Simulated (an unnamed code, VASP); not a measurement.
# TePb: VASP beside the unnamed code, part 2 of 2

Aim: how closely do two programs agree when they are given the same cell, functional and k mesh?

VASP 6.6.1 and the unnamed code.

So far. Step 3 (VASP: band structure, LDA): The run ends at a pressure of -1.55 GPa.

## Step 5: VASP: band structure, PBE

Level of this step: PBE; plane waves and PAW (Te, Pb_d) (VASP).

Levels along a path test the potential and the projectors away from the mesh points.

The input, INCAR:

```
SYSTEM = TePb
PREC = Accurate
ENCUT = 400
EDIFF = 1E-06
NELM = 100
ISMEAR = 0
SIGMA = 0.02
LREAL = .FALSE.
ALGO = Normal
GGA = PE
NBANDS = 22
LORBIT = 11
LWAVE = .FALSE.
LCHARG = .FALSE.
KPAR = 4
```

The input, POSCAR:

```
TePb
1.0
    0.0000000000      3.2310000000      3.2310000000
    3.2310000000      0.0000000000      3.2310000000
    3.2310000000      3.2310000000      0.0000000000
Te Pb
1 1
Direct
    0.5000000000      0.5000000000      0.5000000000
    0.0000000000      0.0000000000      0.0000000000
```

The input, KPOINTS:

```
Automatic mesh
0
Gamma
4 4 4
0 0 0
```

The input, KPOINTS_OPT:

```
Line mode
16
Line-mode
Reciprocal
  0.00000000   0.00000000   0.00000000 GAMMA
  0.50000000   0.00000000   0.50000000 X

  0.50000000   0.00000000   0.50000000 X
  0.50000000   0.25000000   0.75000000 W

  0.50000000   0.25000000   0.75000000 W
  0.37500000   0.37500000   0.75000000 K

  0.37500000   0.37500000   0.75000000 K
  0.00000000   0.00000000   0.00000000 GAMMA

  0.00000000   0.00000000   0.00000000 GAMMA
  0.50000000   0.50000000   0.50000000 L

  0.50000000   0.50000000   0.50000000 L
  0.62500000   0.25000000   0.62500000 U

  0.62500000   0.25000000   0.62500000 U
  0.50000000   0.25000000   0.75000000 W

  0.50000000   0.25000000   0.75000000 W
  0.50000000   0.50000000   0.50000000 L

  0.50000000   0.50000000   0.50000000 L
  0.37500000   0.37500000   0.75000000 K

  0.62500000   0.25000000   0.62500000 U
  0.50000000   0.00000000   0.50000000 X
```

PAW data sets: Te and Pb_d (PBE family, release 64).

Started as:

```console
$ mpirun -np 4 vasp_std
```

Numbers of over 12 decimals in the logs are rounded to 6 here.

Output:

```text
[banner, memory and clock lines left out]
running    4 mpi-ranks, on    1 nodes
[...]
LDA part: xc-table for (Slater+PW92), standard interpolation
 POSCAR, INCAR and KPOINTS ok, starting setup
[...]
entering main loop
       N       E                     dE             d eps       ncg     rms          rms(c)
DAV:   1     0.145518366546E+03    0.14552E+03   -0.75373E+03   352   0.700E+02
DAV:   2     0.276328725612E+01   -0.14276E+03   -0.13669E+03   366   0.233E+02
DAV:   3    -0.732221701164E+01   -0.10086E+02   -0.10029E+02   436   0.676E+01
DAV:   4    -0.760125685365E+01   -0.27904E+00   -0.27889E+00   426   0.119E+01
[...]
DAV:  10    -0.749380148441E+01   -0.63378E-04   -0.13073E-04   420   0.504E-02    0.162E-02
DAV:  11    -0.749380364136E+01   -0.21569E-05   -0.26017E-05   480   0.444E-02    0.114E-02
DAV:  12    -0.749380296749E+01    0.67386E-06   -0.28998E-06   418   0.868E-03
   1 F= -.74938030E+01 E0= -.74938030E+01  d E =-.179053E-13
 Start KPOINTS_OPT (optional k-point list driver)
k-point batch [1-8\160]
       N       E                     dE             ncg
DAV:   1     0.603630415014E+03   -0.15012E+03      352
DAV:   2    -0.702566154324E+03   -0.13062E+04      394
DAV:   3    -0.788424293514E+03   -0.85858E+02      412
DAV:   4    -0.790651200269E+03   -0.22269E+01      432
DAV:   5    -0.790766513506E+03   -0.11531E+00      520
DAV:   6    -0.790769844539E+03   -0.33310E-02      480
DAV:   7    -0.790769882926E+03   -0.38387E-04      512
DAV:   8    -0.790769884615E+03   -0.16888E-05      306
DAV:   9    -0.790769884683E+03   -0.67765E-07      320
[...]
k-point batch [153-160\160]
       N       E                     dE             ncg
DAV:   1     0.397240669559E+03   -0.39658E+04      352
DAV:   2    -0.790586453028E+03   -0.11878E+04      376
DAV:   3    -0.878275238680E+03   -0.87689E+02      492
DAV:   4    -0.880596884849E+03   -0.23216E+01      420
DAV:   5    -0.880715059919E+03   -0.11818E+00      486
DAV:   6    -0.880720143158E+03   -0.50832E-02      462
DAV:   7    -0.880720178103E+03   -0.34945E-04      506
DAV:   8    -0.880720178689E+03   -0.58631E-06      442
```

OUTCAR, selected parts (step 5):

```text
  Total        0.8779618      0.8779618      0.8779618     -0.0000000      0.0000000     -0.0000000
  in kB       20.8518852     20.8518852     20.8518852     -0.0000000      0.0000000     -0.0000000
  external PRESSURE =      20.8518852 kB  Pullay stress =       0.0000000 kB

 POSITION                                       TOTAL-FORCE (eV/Angst)
 -----------------------------------------------------------------------------------
      3.23100      3.23100      3.23100         0.000000     -0.000000     -0.000000
      0.00000      0.00000      0.00000         0.000000      0.000000      0.000000
 -----------------------------------------------------------------------------------
    total drift:                               -0.000000      0.000000      0.000000

  FREE ENERGIE OF THE ION-ELECTRON SYSTEM (eV)
  ---------------------------------------------------
  free  energy   TOTEN  =        -7.4938029675 eV

  energy  without entropy=       -7.4938029675  energy(sigma->0) =       -7.49380297

[... 2 parts as in an earlier step ...]

[... 1 further part left out ...]
[key lines of the parts left out:]
E-fermi :   5.7211
```

The run ends at a pressure of 2.09 GPa.

## Step 6: unnamed code: band structure, PBE

The same cell, functional, mesh and smearing now go to the unnamed code, which takes its cutoff from its data sets.

The input, input.yaml:

```yaml
crystal:
  lattice:
    - [0.0, 3.231, 3.231]
    - [3.231, 0.0, 3.231]
    - [3.231, 3.231, 0.0]
  atoms:
    - { symbol: Te, position: [0.5, 0.5, 0.5] }
    - { symbol: Pb, position: [0.0, 0.0, 0.0] }
hamiltonian:
  xc: pbe
  pseudopotentials: { kind: paw }
kpoints:
  mp_grid: { grid: [4, 4, 4] }
  band_path:
    path:
      - [0.0, 0.0, 0.0]
      - [0.16667, 0.0, 0.16667]
      - [0.33333, 0.0, 0.33333]
      - [0.5, 0.0, 0.5]
      - [0.5, 0.08333, 0.58333]
      - [0.5, 0.18333, 0.68333]
      - [0.5, 0.25, 0.75]
      - [0.45, 0.3, 0.75]
      - [0.40833, 0.34167, 0.75]
      - [0.35, 0.35, 0.7]
      - [0.225, 0.225, 0.45]
      - [0.075, 0.075, 0.15]
      - [0.03333, 0.03333, 0.03333]
      - [0.23333, 0.23333, 0.23333]
      - [0.4, 0.4, 0.4]
      - [0.5, 0.5, 0.5]
      - [0.51667, 0.46667, 0.51667]
      - [0.55833, 0.38333, 0.55833]
      - [0.60833, 0.28333, 0.60833]
      - [0.60833, 0.25, 0.64167]
      - [0.55833, 0.25, 0.69167]
      - [0.51667, 0.25, 0.73333]
      - [0.5, 0.3, 0.7]
      - [0.5, 0.38333, 0.61667]
      - [0.5, 0.48333, 0.51667]
      - [0.475, 0.475, 0.55]
      - [0.425, 0.425, 0.65]
      - [0.38333, 0.38333, 0.73333]
      - [0.59167, 0.18333, 0.59167]
      - [0.55, 0.1, 0.55]
      - [0.5, 0.0, 0.5]
    npoints: 1
scf:
  occupations: { method: gaussian, width: 0.02 }
  n_extra_bands: 7
output:
  forces: true
  stress: true
  eigenvalues: true
  write_density: true
  write_potential: true
  elf: true
  volumetric_format: npy
```

Started as:

```console
$ dft run input.yaml --threads 2 --pin off --max-ram 4608MiB --backend cpu --events-out ev --progress --plain --runs-dir out
```

Output:

```text
[...]
Crystal: 2 atoms, lattice volume = 67.459 Å³
Basis set: ecut = 420 eV, 1363 PW (Γ), exchange–correlation on 64×64×64 points (8 copies of the dense FFT grid, shifted against one another)
Bands: 22, of which v1, the nominal top of the filled ones, is band 15 counted from 1 (14 counted from 0)
Symmetry: 48 space group operations
[...]
k-points: 8 of 64
[...]
k-point 0: bands = [... 11 lower, 3.1081, 7.3493, 7.3493, 7.3493, 12.7761, 12.7761, 12.7761, 14.5178, ... 3 higher]
  k-point 1: bands = [... 11 lower, 1.6917, 7.5128, 7.5128, 8.0447, 10.8218, 11.1516, 11.1516, 14.6605, ... 3 higher]
  k-point 2: bands = [... 11 lower, 0.1201, 7.8071, 7.8071, 8.7024, 9.4321, 9.9715, 9.9715, 17.0765, ... 3 higher]
  k-point 7: bands = [... 11 lower, 0.7258, 4.9119, 4.9119, 8.3396, 10.3712, 13.9228, 13.9228, 15.5501, ... 3 higher]
[key lines of the parts left out:]
SCF converged after 6 iterations
Free energy (F): -18887.156848 eV
Fermi energy:    9.067278 eV
P = ⅓ Tr σ = 2.1411 GPa (21.411 kbar)
```

The job ended after 2.3 s (2 threads of Arm Neoverse N1, shared host; peak memory 0.3 GiB).

## Step 7: Comparison

What differs besides the data sets and the points named for the pairs above, as far as they apply: VASP leaves aspherical gradient terms in its spheres out (LASPH is not set), the unnamed code keeps them. Total energies have different zeros and are not compared.

Both answers:

| quantity | unnamed code | VASP | difference |
| --- | --- | --- | --- |
| pressure (GPa) | 2.14 | 2.09 | +0.06 |
| gap over the path points (eV) | 0.730 | 0.734 | -0.004 |

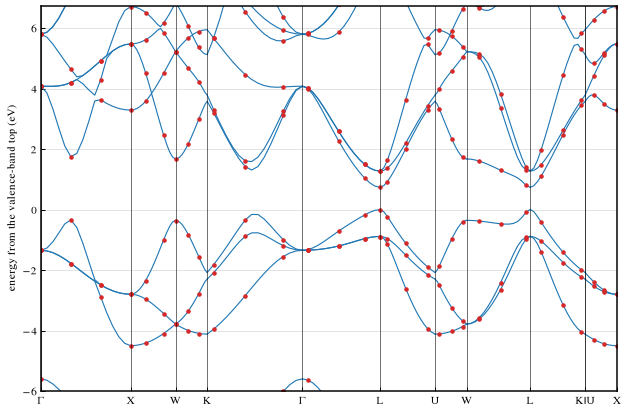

Bands from VASP (lines) and levels from the unnamed code (dots). Dots without a line are higher empty bands that the VASP plot leaves out.

Levels at points of the path, from each program's valence-band top (eV; 4 filled, then empty):

| k (reciprocal lattice) | unnamed code | VASP |
| --- | --- | --- |
| 0.000 0.000 0.000 | -5.59 -1.35 -1.35 -1.35 4.07 4.07 4.07 | -5.60 -1.35 -1.35 -1.35 4.08 4.08 4.08 |
| 0.167 0.000 0.167 | -6.36 -1.78 -1.78 -0.35 1.75 4.19 4.19 | -6.36 -1.78 -1.78 -0.34 1.75 4.20 4.20 |
| 0.333 0.000 0.333 | -7.17 -2.89 -2.50 -2.50 3.63 4.29 4.92 | -7.17 -2.89 -2.49 -2.49 3.63 4.30 4.92 |
| 0.500 0.000 0.500 | -7.29 -4.50 -2.81 -2.81 3.29 5.47 5.47 | -7.30 -4.50 -2.80 -2.80 3.29 5.47 5.47 |
| 0.500 0.083 0.583 | -7.48 -4.42 -2.96 -2.35 3.58 4.52 5.61 | -7.49 -4.41 -2.96 -2.35 3.58 4.52 5.61 |
| 0.500 0.183 0.683 | -7.87 -4.10 -3.44 -1.01 2.47 4.50 5.85 | -7.88 -4.10 -3.43 -1.01 2.47 4.50 5.85 |
| 0.500 0.250 0.750 | -7.98 -3.79 -3.79 -0.36 1.67 5.22 5.22 | -7.99 -3.79 -3.79 -0.36 1.67 5.22 5.22 |
| 0.450 0.300 0.750 | -7.97 -4.00 -3.36 -0.83 2.17 4.68 5.67 | -7.98 -4.00 -3.36 -0.82 2.17 4.68 5.67 |
| 0.408 0.342 0.750 | -7.96 -4.10 -2.78 -1.56 2.98 4.22 5.36 | -7.97 -4.09 -2.77 -1.56 2.99 4.22 5.36 |
| 0.350 0.350 0.700 | -8.10 -3.96 -2.09 -1.83 3.20 3.31 5.67 | -8.11 -3.96 -2.09 -1.82 3.20 3.31 5.66 |

Among the levels compared (up to four filled and three empty ones at each point), filled levels agree within 11 meV and empty ones within 8 meV. The unnamed code's pressure holds a Pulay correction of 0.02 GPa; VASP's holds none.

## Step 8: VASP: band structure, PBE, spin-orbit coupling

Levels along a path test the potential and the projectors away from the mesh points.

Changes to INCAR since step 5:

```diff
@@ -10,3 +10,8 @@
 GGA = PE
-NBANDS = 22
+LNONCOLLINEAR = .TRUE.
+MAGMOM = 0 0 0 0 0 0
+NBANDS = 32
+GGA_COMPAT = .FALSE.
+LASPH = .TRUE.
+LSORBIT = .TRUE.
 LORBIT = 11
```

POSCAR is that of step 5.

KPOINTS is that of step 5.

KPOINTS_OPT is that of step 5.

Started as:

```console
$ mpirun -np 4 vasp_ncl
```

Output:

```text
[... set-up lines as in an earlier step ...]
 entering main loop
       N       E                     dE             d eps       ncg     rms          rms(c)
DAV:   1     0.177714121065E+03    0.17771E+03   -0.75104E+03   512   0.100E+03
DAV:   2     0.863481228771E+01   -0.16908E+03   -0.16205E+03   544   0.313E+02
DAV:   3    -0.744071179424E+01   -0.16076E+02   -0.15830E+02   680   0.117E+02
DAV:   4    -0.806755916791E+01   -0.62685E+00   -0.62616E+00   576   0.254E+01
[...]
DAV:  12    -0.800183042246E+01   -0.67196E-05   -0.30061E-05   576   0.399E-02    0.872E-03
DAV:  13    -0.800182936246E+01    0.10600E-05   -0.54163E-06   640   0.141E-02    0.670E-03
DAV:  14    -0.800182910098E+01    0.26148E-06   -0.56219E-07   416   0.417E-03
   1 F= -.80018291E+01 E0= -.80013860E+01  d E =-.886200E-03  mag=     0.0000     0.0000    -0.0000
 Start KPOINTS_OPT (optional k-point list driver)
k-point batch [1-8\160]
       N       E                     dE             ncg
DAV:   1     0.801698646803E+03    0.46097E+03      512
DAV:   2    -0.639894700806E+03   -0.14416E+04      576
DAV:   3    -0.781141793490E+03   -0.14125E+03      704
DAV:   4    -0.785908989289E+03   -0.47672E+01      592
DAV:   5    -0.786144004496E+03   -0.23502E+00      808
DAV:   6    -0.786145907153E+03   -0.19027E-02      656
DAV:   7    -0.786145990151E+03   -0.82999E-04      824
DAV:   8    -0.786145990948E+03   -0.79680E-06      576
[...]
k-point batch [153-160\160]
       N       E                     dE             ncg
DAV:   1     0.629532985223E+03   -0.37409E+04      512
DAV:   2    -0.750498297702E+03   -0.13800E+04      520
DAV:   3    -0.871500308351E+03   -0.12100E+03      712
DAV:   4    -0.875856634786E+03   -0.43563E+01      664
DAV:   5    -0.875985444253E+03   -0.12881E+00      752
DAV:   6    -0.875989439779E+03   -0.39955E-02      696
DAV:   7    -0.875989499226E+03   -0.59447E-04      752
DAV:   8    -0.875989500566E+03   -0.13400E-05      648
DAV:   9    -0.875989500604E+03   -0.38548E-07      448
```

Parts of OUTCAR (step 8):

```text
  Total        0.8185082      0.8185082      0.8185082      0.0000000      0.0000000     -0.0000000
  in kB       19.4398418     19.4398418     19.4398418      0.0000000      0.0000000     -0.0000000
  external PRESSURE =      19.4398418 kB  Pullay stress =       0.0000000 kB

 POSITION                                       TOTAL-FORCE (eV/Angst)
 -----------------------------------------------------------------------------------
      3.23100      3.23100      3.23100         0.000000     -0.000000     -0.000000
      0.00000      0.00000      0.00000        -0.000000      0.000000      0.000000
 -----------------------------------------------------------------------------------
    total drift:                               -0.000000      0.000000      0.000000

  FREE ENERGIE OF THE ION-ELECTRON SYSTEM (eV)
  ---------------------------------------------------
  free  energy   TOTEN  =        -8.0018291010 eV

  energy  without entropy=       -8.0009429010  energy(sigma->0) =       -8.00138600

 magnetization (x)
# of ion       s       p       d       tot
------------------------------------------
    1        0.000  -0.000   0.000   0.000
    2        0.000   0.000   0.000   0.000
--------------------------------------------------
tot          0.000  -0.000   0.000   0.000

 magnetization (y)
# of ion       s       p       d       tot
------------------------------------------
    1       -0.000  -0.000   0.000  -0.000
    2        0.000  -0.000   0.000   0.000
--------------------------------------------------
tot          0.000  -0.000   0.000   0.000

 magnetization (z)
# of ion       s       p       d       tot
------------------------------------------
    1       -0.000   0.000   0.000  -0.000
    2        0.000  -0.000   0.000  -0.000
--------------------------------------------------
tot         -0.000  -0.000   0.000  -0.000

[... 1 part as in an earlier step ...]

[... 2 further parts left out ...]
[key lines of the parts left out:]
E-fermi :   5.7002
```

The run ends at a pressure of 1.94 GPa.

## Step 9: unnamed code: band structure, PBE, spin-orbit coupling

The same cell, functional, mesh and smearing now go to the unnamed code, which takes its cutoff from its data sets.

Changes to input.yaml since step 6:

```diff
@@ -10,3 +10,6 @@
   xc: pbe
-  pseudopotentials: { kind: paw }
+  pseudopotentials: { kind: paw_fr }
+magnetization:
+  noncollinear: true
+  spin_orbit: true
 kpoints:
@@ -49,3 +52,3 @@
   occupations: { method: gaussian, width: 0.02 }
-  n_extra_bands: 7
+  n_extra_bands: 14
 output:
@@ -54,5 +57 @@
   eigenvalues: true
-  write_density: true
-  write_potential: true
-  elf: true
-  volumetric_format: npy
```

Started as:

```console
$ dft run input.yaml --threads 2 --pin off --max-ram 4608MiB --backend cpu --events-out ev --progress --plain --runs-dir out
```

Output:

```text
[...]
non-collinear run that drives no moment, with spin-orbit: no starting moment large enough to seed its density (crystal.atoms[].spin), no starting occupations that ask for one, no magnetisation constraint and no magnetic field, so the semilocal B_xc is pinned to zero
Crystal: 2 atoms, lattice volume = 67.459 Å³
[...]
k-point 1: bands = [... 26 lower, 7.7430, 7.7430, 8.1524, 8.1524, 9.9245, 9.9245, 11.3035, 11.3035, ... 10 higher]
  k-point 2: bands = [... 26 lower, 7.9726, 7.9726, 8.6785, 8.6785, 8.7534, 8.7534, 9.9729, 9.9729, ... 10 higher]
  k-point 7: bands = [... 26 lower, 4.8338, 4.8338, 8.2644, 8.2644, 10.1839, 10.1839, 13.8267, 13.8267, ... 10 higher]
[key lines of the parts left out:]
SCF converged after 10 iterations
Magnetization: |M| = 0.0000 μB,  M = (+0.0000, +0.0000, +0.0000) μB
Free energy (F): -18928.396257 eV
Fermi energy:    8.715953 eV
P = ⅓ Tr σ = 1.3384 GPa (13.384 kbar)
```

The job ended after 17 s (2 threads; peak memory 0.49 GiB; 32 s of CPU time).

## Step 10: Side by side

What differs besides the data sets and the points named for the pairs above, as far as they apply: spin-orbit coupling enters by fully relativistic files in the unnamed code and inside the spheres in VASP; the data sets hold 30 valence electrons in the unnamed code (fully relativistic PAW (standard-fr) files) and 20 in VASP. Total energies have different zeros and are not compared.

Both answers:

| quantity | unnamed code | VASP | difference |
| --- | --- | --- | --- |
| pressure (GPa) | 1.34 | 1.94 | -0.61 |
| gap over the path points (eV) | 0.075 | 0.027 | +0.048 |

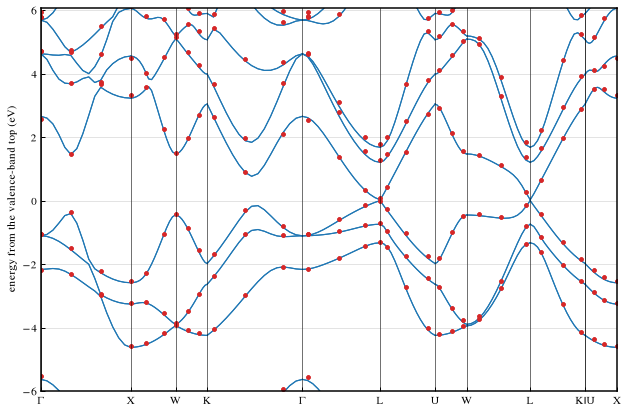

Bands from VASP (lines) and levels from the unnamed code (dots). Dots without a line are higher empty bands that the VASP plot leaves out.

Levels at points of the path, from each program's valence-band top (eV; 8 filled, then empty):

| k (reciprocal lattice) | unnamed code | VASP |
| --- | --- | --- |
| 0.000 0.000 0.000 | -5.51 -5.51 -2.18 -2.18 -1.06 -1.06 -1.06 -1.06 2.58 2.58 4.72 4.72 4.72 4.72 | -5.63 -5.63 -2.17 -2.17 -1.11 -1.11 -1.11 -1.11 2.65 2.65 4.62 4.62 4.62 4.62 |
| 0.167 0.000 0.167 | -6.29 -6.29 -2.32 -2.32 -1.50 -1.50 -0.37 -0.37 1.47 1.47 3.71 3.71 4.67 4.67 | -6.40 -6.40 -2.32 -2.32 -1.55 -1.55 -0.41 -0.41 1.46 1.46 3.68 3.68 4.58 4.58 |
| 0.333 0.000 0.333 | -7.07 -7.07 -2.98 -2.98 -2.93 -2.93 -2.22 -2.22 3.67 3.67 3.74 3.74 4.61 4.61 | -7.20 -7.20 -3.02 -3.02 -2.96 -2.96 -2.27 -2.27 3.57 3.57 3.79 3.79 4.56 4.56 |
| 0.500 0.000 0.500 | -7.16 -7.16 -4.57 -4.57 -3.24 -3.24 -2.53 -2.53 3.32 3.32 4.50 4.50 6.13 6.13 | -7.31 -7.31 -4.62 -4.62 -3.26 -3.26 -2.59 -2.59 3.23 3.23 4.55 4.55 6.05 6.05 |
| 0.500 0.083 0.583 | -7.35 -7.35 -4.49 -4.49 -3.20 -3.20 -2.27 -2.27 3.59 3.59 4.03 4.03 5.81 5.81 | -7.50 -7.50 -4.54 -4.54 -3.22 -3.22 -2.33 -2.33 3.51 3.51 4.05 4.05 5.75 5.75 |
| 0.500 0.183 0.683 | -7.74 -7.74 -4.18 -4.18 -3.55 -3.55 -1.05 -1.05 2.26 2.26 4.51 4.51 5.71 5.71 | -7.89 -7.89 -4.23 -4.23 -3.59 -3.59 -1.09 -1.09 2.24 2.24 4.44 4.44 5.70 5.70 |
| 0.500 0.250 0.750 | -7.84 -7.84 -3.91 -3.91 -3.85 -3.85 -0.41 -0.41 1.50 1.50 5.15 5.15 5.24 5.24 | -8.00 -8.00 -3.95 -3.95 -3.90 -3.90 -0.45 -0.45 1.47 1.47 5.09 5.09 5.19 5.19 |
| 0.450 0.300 0.750 | -7.83 -7.83 -4.08 -4.08 -3.46 -3.46 -0.86 -0.86 1.98 1.98 4.67 4.67 5.56 5.56 | -7.99 -7.99 -4.13 -4.13 -3.51 -3.51 -0.91 -0.91 1.95 1.95 4.61 4.61 5.53 5.53 |
| 0.408 0.342 0.750 | -7.83 -7.83 -4.17 -4.17 -2.93 -2.93 -1.55 -1.55 2.69 2.69 4.27 4.27 5.33 5.33 | -7.98 -7.98 -4.22 -4.22 -2.96 -2.96 -1.61 -1.61 2.69 2.69 4.21 4.21 5.27 5.27 |
| 0.350 0.350 0.700 | -7.97 -7.97 -4.04 -4.04 -2.38 -2.38 -1.68 -1.68 2.62 2.62 3.68 3.68 5.45 5.45 | -8.12 -8.12 -4.08 -4.08 -2.40 -2.40 -1.75 -1.75 2.63 2.63 3.60 3.60 5.41 5.41 |

Among the levels compared (up to four filled and three empty ones at each point), filled levels agree within 156 meV and empty ones within 105 meV.

## Step 11: What moves the difference

The difference is large enough to ask for its cause, so further runs change the set-up of one program at a time, as the table lists.

| run | difference in gap over the path points (eV) |
| --- | --- |
| as above | 0.048 |
| unnamed code's larger PAW set (cutoff 700 eV) | 0.043 |
| norm-conserving potentials (cutoff 1088 eV) | 0.044 |

Wall times of the further runs, in the table's order: the unnamed code 42 s and the unnamed code 54 s, on 2 threads of Arm Neoverse N1, shared host.

## Step 12: Results

| Quantity | Value |
| --- | --- |
| difference in gap over the path points (band structure, LDA) | 0.015 eV |
| difference in gap over the path points (band structure, PBE) | -0.0045 eV |
| difference in gap over the path points (band structure, PBE, spin-orbit coupling) | 0.048 eV |
| difference in pressure (band structure, PBE, spin-orbit coupling) | -0.61 GPa |

In words: The difference in pressure is -0.61 GPa (band structure, PBE, spin-orbit coupling), within the 1 GPa picked in this series as the mark of a large difference. For band structure, PBE, spin-orbit coupling: no further run halves the difference in gap over the path points; only the unnamed code's side was varied, and the unnamed code's runs with other potentials lie closer to each other than to VASP, which for this quantity points to VASP's side; this was not tested here. 1 further run on this material is not shown. Differences of this kind measure data sets and numerical settings, not the functional's error against experiment.

[Lines on the potential files, build, host, timing and source positions are cut from VASP's logs without a mark.]

[Logs are printed without paths, hosts, clocks, repeated set-up lines and the standing remarks that a program may print on its own settings, such as how far it seeks lower states.]

[Hosts, paths, dates, database ids (printed as entryN), source tags and the programs' standing remarks are cut or masked in the printed files.]
